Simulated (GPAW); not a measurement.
The O K edge of atom 3 in KBiO3 (Pm-3m), with 2 Bi at 2.14 Å (linear, site symmetry 4/mmm), was computed in 3 ways: excited-electron core hole (neutral cell), half core hole and no core hole. Program and functional: GPAW, LDA, without spin-orbit coupling, Gaussian full width 0.9 eV up to 4 eV, rising linearly to 3.5 eV at 25 eV; cells of 5 and 10 atoms (the run without a hole in the smaller).

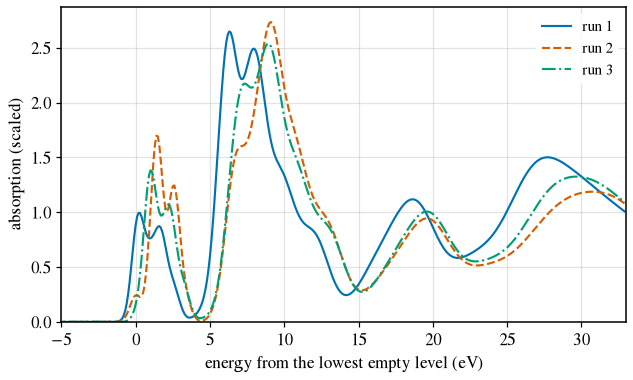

Each run is counted from its own lowest empty level or Fermi level and scaled to a mean of 1 over its first 20 eV.

Question: Which run is which?

Run 1: excited-electron core hole (neutral cell) (area from −2 to 6 eV 4.3, main maxima 0.2 eV (0.99), 6.3 eV (2.65), 8.0 eV (2.49) and 18.6 eV (1.12)). Run 2: no core hole (area from −2 to 6 eV 3.7, main maxima 1.4 eV (1.70), 2.6 eV (1.24), 9.1 eV (2.73) and 19.6 eV (0.94)). Run 3: half core hole (area from −2 to 6 eV 3.5, main maxima 1.0 eV (1.38), 2.2 eV (1.07), 8.9 eV (2.54) and 19.6 eV (1.01)). With each curve scaled to its own mean, the area from −2 to 6 eV with the hole is 4.3 against 3.7, and the centre of weight from −1 to 20 eV moves by -0.1 eV (first and strongest maxima below 20 eV: 1.4 eV (1.70), 2.6 eV (1.24) and 9.1 eV (2.73) without the hole, 0.2 eV (0.99), 6.3 eV (2.65), 8.0 eV (2.49) and 18.6 eV (1.12) with it); the shape changes all the same, by 49 % r.m.s.

Measured cost of this study's runs, whether or not they are used above (GPAW, LDA, KBiO3, cutoff 500 eV), all on 2 MPI ranks of Arm Neoverse V1, shared host:

| run | atoms | k-mesh | spectrum's k-mesh | empty bands | core hole | wall time |
| --- | --- | --- | --- | --- | --- | --- |
| SCF | 5 | 6×6×6 | – | – | – | 27 s |
| core-level spectrum | 5 | 8×8×8 | 5×5×5 | 50 | – | 66 s |
| core-level spectrum | 10 | 4×4×4 | 5×5×5 | 96 | XCH | 4 min |
| core-level spectrum | 10 | 4×4×4 | 5×5×5 | 96 | HCH | 3.9 min |

[Hosts, paths, dates, database ids (printed as entryN), source tags and the programs' standing remarks are cut or masked in the printed files.]

[Lists of maxima count a maximum above −3 eV only where it reaches 4 % of the highest in the window and stands out from its surroundings by 2 % of it (1.5 % where it reaches 55 %); shoulders and weaker maxima are passed over, and of the rest the first, up to two pre-edge ones and the few strongest are named.]
